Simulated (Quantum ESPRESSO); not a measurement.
# KBr (Fm-3m): thermal conductivity from displaced supercells

Wanted: κ(T) of KBr with its sensitivity to mesh, solver and scattering.

What experiment has found for this phase:
- thermal conductivity 3.4 W/m/K near room temperature (given in “Combining the AFLOW GIBBS and Elastic Libraries to efficiently and robustly screen thermo-mechanical properties of solids”, 2017, arXiv:1611.05714)
- thermal conductivity 3.4 W/m/K near room temperature (given in “Predicting the lattice thermal conductivity of solids by solving the Boltzmann transport equation: AFLOW - AAPL an automated, accurate and efficient framework”, 2017, arXiv:1611.05481)

Main program and level: Quantum ESPRESSO 7.5; DFT LDA, scalar-relativistic, plane waves, GBRV ultrasoft pseudopotentials.

## (1) The structure

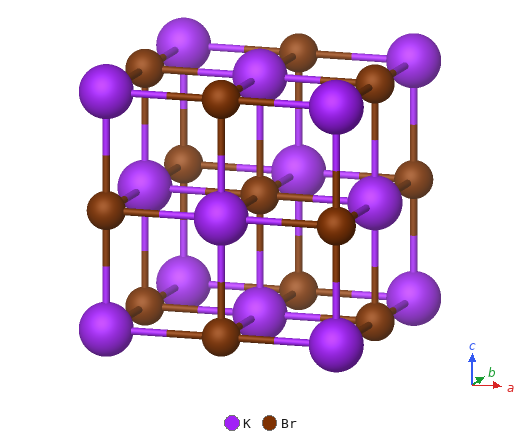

The cell as given, slightly off an axis (potassium purple, bromine brown). This picture shows the conventional cell, with its axes. Some periodic images of atoms are drawn too.

## (2) Probe on a coarse mesh

A cheap single point shows whether the cell is a metal or an insulator and how far it is from rest; that sets the k-mesh and the occupations of what follows.

File probe.in:

```
&CONTROL
  calculation = 'scf'
  prefix      = 'x'
  outdir      = './tmp'
  pseudo_dir  = './pseudo'
  tprnfor     = .true.
  tstress     = .true.
  verbosity   = 'high'
/
&SYSTEM
  ibrav       = 0
  nat         = 2
  ntyp        = 2
  ecutwfc     = 40.0
  ecutrho     = 240.0
  occupations = 'smearing'
  smearing    = 'gaussian'
  degauss     = 0.01
/
&ELECTRONS
  conv_thr         = 1.0d-07
  mixing_beta      = 0.7
  electron_maxstep = 100
/
ATOMIC_SPECIES
 K      39.0983  K.upf
 Br     79.9040  Br.upf
CELL_PARAMETERS angstrom
     0.000000000    3.300000000    3.300000000
     3.300000000    0.000000000    3.300000000
     3.300000000    3.300000000    0.000000000
ATOMIC_POSITIONS crystal
 K      0.000000000   0.000000000   0.000000000
 Br     0.500000000   0.500000000   0.500000000
K_POINTS automatic
 6 6 6 0 0 0
```

Run with:

```
OMP_NUM_THREADS=1 mpirun -n 8 pw.x -nk 8 -in probe.in > probe.out
```

Output:

```text
Program PWSCF v.7.5

     This program is part of the open-source Quantum ESPRESSO suite
     for quantum simulation of materials; please cite
         "P. Giannozzi et al., J. Phys.:Condens. Matter 21 395502 (2009);
         "P. Giannozzi et al., J. Phys.:Condens. Matter 29 465901 (2017);
         "P. Giannozzi et al., J. Chem. Phys. 152 154105 (2020);
     in publications or presentations arising from this work. More details at

     Message from routine setup:
     using ibrav=0 with symmetry is DISCOURAGED, use correct ibrav instead

     G-vector sticks info
     --------------------
     sticks:   dense  smooth     PW     G-vecs:    dense   smooth      PW
     Sum        1285     847    253                30467    16529    2733

     Using Slab Decomposition

     bravais-lattice index     =            0
     lattice parameter (alat)  =       8.8192  a.u.
     unit-cell volume          =     485.0298 (a.u.)^3
     number of atoms/cell      =            2
     number of atomic types    =            2
     number of electrons       =        16.00
     number of Kohn-Sham states=           12
     kinetic-energy cutoff     =      40.0000  Ry
     charge density cutoff     =     240.0000  Ry
     scf convergence threshold =      1.0E-07
     mixing beta               =       0.7000
     number of iterations used =            8  plain     mixing
     Exchange-correlation=  SLA  PZ   NOGX NOGC
                           (   1   1   0   0   0   0   0)

     celldm(1)=   8.819172  celldm(2)=   0.000000  celldm(3)=   0.000000
     celldm(4)=   0.000000  celldm(5)=   0.000000  celldm(6)=   0.000000

     crystal axes: (cart. coord. in units of alat)
               a(1) = (   0.000000   0.707107   0.707107 )
               a(2) = (   0.707107   0.000000   0.707107 )
               a(3) = (   0.707107   0.707107   0.000000 )

     reciprocal axes: (cart. coord. in units 2 pi/alat)
               b(1) = ( -0.707107  0.707107  0.707107 )
               b(2) = (  0.707107 -0.707107  0.707107 )
               b(3) = (  0.707107  0.707107 -0.707107 )

     PseudoPot. # 1 for K  read from file:
     ./pseudo/K.upf
     Pseudo is Ultrasoft + core correction, Zval =  9.0
     Using radial grid of  841 points,  6 beta functions with:
                l(1) =   0
                l(2) =   0
                l(3) =   1
                l(4) =   1
                l(5) =   2
                l(6) =   2
     Q(r) pseudized with  6 coefficients,  rinner =    1.500   1.500   1.500
                                                       1.500   1.500

     PseudoPot. # 2 for Br read from file:
     ./pseudo/Br.upf
     Pseudo is Ultrasoft + core correction, Zval =  7.0
     Using radial grid of  879 points,  6 beta functions with:
                l(1) =   0
                l(2) =   0
                l(3) =   1
                l(4) =   1
                l(5) =   2
                l(6) =   2
     Q(r) pseudized with  8 coefficients,  rinner =    1.100   1.100   1.100
                                                       1.100   1.100

     atomic species   valence    mass     pseudopotential
     K                 9.00    39.09830     K ( 1.00)
     Br                7.00    79.90400     Br( 1.00)

     48 Sym. Ops., with inversion, found

                                    s                        frac. trans.

      isym =  1     identity

 cryst.   s( 1) = (     1          0          0      )
                  (     0          1          0      )
                  (     0          0          1      )

 cart.    s( 1) = (  1.0000000 -0.0000000  0.0000000 )
                  ( -0.0000000  1.0000000  0.0000000 )
                  ( -0.0000000  0.0000000  1.0000000 )

      isym =  2     180 deg rotation - cart. axis [0,0,1]

 cryst.   s( 2) = (     0          1         -1      )
                  (     1          0         -1      )
                  (     0          0         -1      )

 cart.    s( 2) = ( -1.0000000  0.0000000  0.0000000 )
                  (  0.0000000 -1.0000000  0.0000000 )
                  (  0.0000000 -0.0000000  1.0000000 )

      isym =  3     180 deg rotation - cart. axis [0,1,0]

 cryst.   s( 3) = (     0         -1          1      )
                  (     0         -1          0      )
                  (     1         -1          0      )

 cart.    s( 3) = ( -1.0000000 -0.0000000 -0.0000000 )
                  (  0.0000000  1.0000000 -0.0000000 )
                  (  0.0000000  0.0000000 -1.0000000 )

      isym =  4     180 deg rotation - cart. axis [1,0,0]

 cryst.   s( 4) = (    -1          0          0      )
                  (    -1          0          1      )
                  (    -1          1          0      )

 cart.    s( 4) = (  1.0000000  0.0000000 -0.0000000 )
                  ( -0.0000000 -1.0000000 -0.0000000 )
                  ( -0.0000000 -0.0000000 -1.0000000 )

      isym =  5     180 deg rotation - cart. axis [1,1,0]

 cryst.   s( 5) = (    -1          0          1      )
[...]
cart.    s( 5) = ( -0.0000000  1.0000000 -0.0000000 )
[...]
isym =  6     180 deg rotation - cart. axis [1,-1,0]

 cryst.   s( 6) = (     0         -1          0      )
[...]
cart.    s( 6) = (  0.0000000 -1.0000000 -0.0000000 )
[...]
isym =  7      90 deg rotation - cart. axis [0,0,-1]

 cryst.   s( 7) = (     0          1          0      )
[...]
cart.    s( 7) = (  0.0000000  1.0000000  0.0000000 )
[...]
isym =  8      90 deg rotation - cart. axis [0,0,1]

 cryst.   s( 8) = (     1          0         -1      )
[...]
cart.    s( 8) = ( -0.0000000 -1.0000000  0.0000000 )
[...]
isym =  9     180 deg rotation - cart. axis [1,0,1]

 cryst.   s( 9) = (    -1          1          0      )
[...]
cart.    s( 9) = (  0.0000000  0.0000000  1.0000000 )
[...]
isym = 10     180 deg rotation - cart. axis [-1,0,1]

 cryst.   s(10) = (     0          0         -1      )
[...]
cart.    s(10) = ( -0.0000000  0.0000000 -1.0000000 )
[...]
isym = 11      90 deg rotation - cart. axis [0,1,0]

 cryst.   s(11) = (     0          0          1      )
[...]
cart.    s(11) = ( -0.0000000 -0.0000000  1.0000000 )
[...]
isym = 12      90 deg rotation - cart. axis [0,-1,0]

 cryst.   s(12) = (     1         -1          0      )
[...]
7.0540   8.7441  10.6367  10.6373

     occupation numbers
     1.0000   1.0000   1.0000   1.0000   1.0000   1.0000   1.0000   1.0000
     0.0000   0.0000   0.0000   0.0000

          k = 0.2357 0.0000-0.0000 (  2061 PWs)   bands (ev):

   -26.6454 -11.5901 -10.3230 -10.3230 -10.2480   0.3217   0.7195   0.7195
     5.6644   7.5185   8.8586   8.8586

     occupation numbers
     1.0000   1.0000   1.0000   1.0000   1.0000   1.0000   1.0000   1.0000
     0.0000   0.0000   0.0000   0.0000

          k = 0.3536 0.1179-0.1179 (  2059 PWs)   bands (ev):

   -26.6428 -11.6192 -10.3294 -10.3277 -10.2033  -0.0375   0.5412   0.5940
     6.6263   7.4116   9.5500   9.6203

     occupation numbers
     1.0000   1.0000   1.0000   1.0000   1.0000   1.0000   1.0000   1.0000
     0.0000   0.0000   0.0000   0.0000

          k =-0.2357-0.4714 0.4714 (  2070 PWs)   bands (ev):

   -26.6408 -11.6507 -10.3381 -10.3281 -10.1543  -0.2740   0.3725   0.4725
     7.2511   8.3194   9.7886  10.1241

     occupation numbers
     1.0000   1.0000   1.0000   1.0000   1.0000   1.0000   1.0000   1.0000
     0.0000   0.0000   0.0000   0.0000

          k =-0.1179-0.3536 0.3536 (  2071 PWs)   bands (ev):

   -26.6413 -11.6552 -10.3454 -10.3197 -10.1460  -0.2387   0.4117   0.4691
     7.2306   8.2408   9.5991   9.6459

     occupation numbers
     1.0000   1.0000   1.0000   1.0000   1.0000   1.0000   1.0000   1.0000
     0.0000   0.0000   0.0000   0.0000

          k = 0.0000-0.2357 0.2357 (  2071 PWs)   bands (ev):

[...]
occupation numbers
[...]
k = 0.4714 0.0000-0.0000 (  2064 PWs)   bands (ev):

[...]
occupation numbers
[...]
k =-0.1179-0.5893 0.5893 (  2074 PWs)   bands (ev):

[...]
occupation numbers
[...]
k =-0.0000-0.4714 0.4714 (  2079 PWs)   bands (ev):

[...]
occupation numbers
[...]
k =-0.7071 0.0000 0.0000 (  2068 PWs)   bands (ev):

   -26.6394 -11.4543 -10.4131 -10.3526 -10.3526  -0.0418   0.5134   0.5134
     6.3773   7.6671   9.9496  10.0165

     occupation numbers
     1.0000   1.0000   1.0000   1.0000   1.0000   1.0000   1.0000   1.0000
     0.0000   0.0000   0.0000   0.0000

          k =-0.2357-0.4714 0.7071 (  2071 PWs)   bands (ev):

   -26.6408 -11.5972 -10.3565 -10.3371 -10.2096  -0.1055   0.4161   0.4489
     7.3650   7.5331   9.4122  10.3405

     occupation numbers
     1.0000   1.0000   1.0000   1.0000   1.0000   1.0000   1.0000   1.0000
     0.0000   0.0000   0.0000   0.0000

          k =-0.1179-0.3536 0.5893 (  2072 PWs)   bands (ev):

   -26.6398 -11.5848 -10.3672 -10.3533 -10.2053  -0.0640   0.2549   0.3940
     7.7111   8.1113   9.0663   9.7065

     occupation numbers
     1.0000   1.0000   1.0000   1.0000   1.0000   1.0000   1.0000   1.0000
     0.0000   0.0000   0.0000   0.0000

          k =-0.7071 0.2357 0.0000 (  2090 PWs)   bands (ev):

   -26.6394 -11.5188 -10.3985 -10.3678 -10.2602   0.0676   0.3079   0.3396
     7.1175   8.4124   8.8085   9.7986

     occupation numbers
     1.0000   1.0000   1.0000   1.0000   1.0000   1.0000   1.0000   1.0000
     0.0000   0.0000   0.0000   0.0000

     the Fermi energy is     1.9964 ev

!    total energy              =    -103.77743876 Ry
     estimated scf accuracy    <       0.00000002 Ry
     smearing contrib. (-TS)   =      -0.00000000 Ry
     internal energy E=F+TS    =    -103.77743876 Ry

     The total energy is F=E-TS. E is the sum of the following terms:
     one-electron contribution =     -29.56214680 Ry
     hartree contribution      =      19.34584554 Ry
     xc contribution           =     -34.76326232 Ry
     ewald contribution        =     -58.79787518 Ry

     convergence has been achieved in   7 iterations

     Forces acting on atoms (cartesian axes, Ry/au):

     atom    1 type  1   force =     0.00000000   -0.00000000   -0.00000000
     atom    2 type  2   force =    -0.00000000    0.00000000    0.00000000
     The non-local contrib.  to forces
     atom    1 type  1   force =     0.00000000   -0.00000000   -0.00000000
     atom    2 type  2   force =     0.00000000    0.00000000    0.00000000
     The ionic contribution  to forces
     atom    1 type  1   force =     0.00000000    0.00000000    0.00000000
     atom    2 type  2   force =     0.00000000   -0.00000000    0.00000000
     The local contribution  to forces
     atom    1 type  1   force =     0.00000000    0.00000000    0.00000000
     atom    2 type  2   force =    -0.00000000   -0.00000000   -0.00000000
     The core correction contribution to forces
     atom    1 type  1   force =     0.00000000    0.00000000    0.00000000
     atom    2 type  2   force =    -0.00000000    0.00000000   -0.00000000
     The Hubbard contrib.    to forces
     atom    1 type  1   force =     0.00000000    0.00000000    0.00000000
     atom    2 type  2   force =     0.00000000    0.00000000    0.00000000
     The SCF correction term to forces
     atom    1 type  1   force =    -0.00000000    0.00000000    0.00000000
     atom    2 type  2   force =     0.00000000    0.00000000    0.00000000

     Total force =     0.000000     Total SCF correction =     0.000000

     Computing stress (Cartesian axis) and pressure

          total   stress  (Ry/bohr**3)                   (kbar)     P=      -22.38
  -0.00015216  -0.00000000  -0.00000000          -22.38       -0.00       -0.00
  -0.00000000  -0.00015216  -0.00000000           -0.00      -22.38       -0.00
  -0.00000000  -0.00000000  -0.00015216           -0.00       -0.00      -22.38

     kinetic stress (kbar)   5474.59      0.00      0.00
                                0.00   5474.59      0.00
                                0.00      0.00   5474.59

     local   stress (kbar)   -834.95     -0.00      0.00
                               -0.00   -834.95      0.00
                                0.00      0.00   -834.95

     nonloc. stress (kbar)    964.79     -0.00     -0.00
                               -0.00    964.79     -0.00
                               -0.00     -0.00    964.79

     hartree stress (kbar)   1955.81      0.00      0.00
                                0.00   1955.81      0.00
                                0.00      0.00   1955.81

     exc-cor stress (kbar)   4730.38      0.00      0.00
                                0.00   4730.38      0.00
                                0.00      0.00   4730.38

     corecor stress (kbar)  -6368.71     -0.00     -0.00
                               -0.00  -6368.71     -0.00
                               -0.00     -0.00  -6368.71

     ewald   stress (kbar)  -5944.28      0.00      0.00
                                0.00  -5944.28      0.00
                                0.00      0.00  -5944.28

     hubbard stress (kbar)      0.00      0.00      0.00
                                0.00      0.00      0.00
                                0.00      0.00      0.00

     DFT-D   stress (kbar)      0.00      0.00      0.00
[...]
XDM     stress (kbar)      0.00      0.00      0.00
[...]
dft-nl  stress (kbar)      0.00      0.00      0.00
                                0.00      0.00      0.00
                                0.00      0.00      0.00

     TS-vdW  stress (kbar)      0.00      0.00      0.00
                                0.00      0.00      0.00
                                0.00      0.00      0.00

     MDB     stress (kbar)      0.00      0.00      0.00
                                0.00      0.00      0.00
                                0.00      0.00      0.00

     3D-RISM stress (kbar)      0.00      0.00      0.00
                                0.00      0.00      0.00
                                0.00      0.00      0.00

     Writing all to output data dir ./tmp/x.save/ :
     XML data file, charge density, pseudopotentials, collected wavefunctions

   JOB DONE.
```

Wall time 2.6 s (8 MPI ranks of Arm Neoverse V1, shared host).

Numbers from this step:

| Quantity | Value |
| --- | --- |
| volume per atom | 35.94 Å³ |
| pressure | -2.238 GPa |
| gap on the k-mesh | 4.028 eV |

The start is under -2.2 GPa at this level and looks like an insulator or semiconductor on this mesh.

(Continued in part 2 of 5.)

[Logs are printed without paths, hosts, clocks, repeated set-up lines and the standing remarks that a program may print on its own settings, such as how far it seeks lower states.]

[Hosts, paths, dates, database ids (printed as entryN), source tags and the programs' standing remarks are cut or masked in the printed files.]

[A step with changed settings may run another functional than the one named; its input shows which.]

[Of the runs on displaced cells, only some may be shown.]
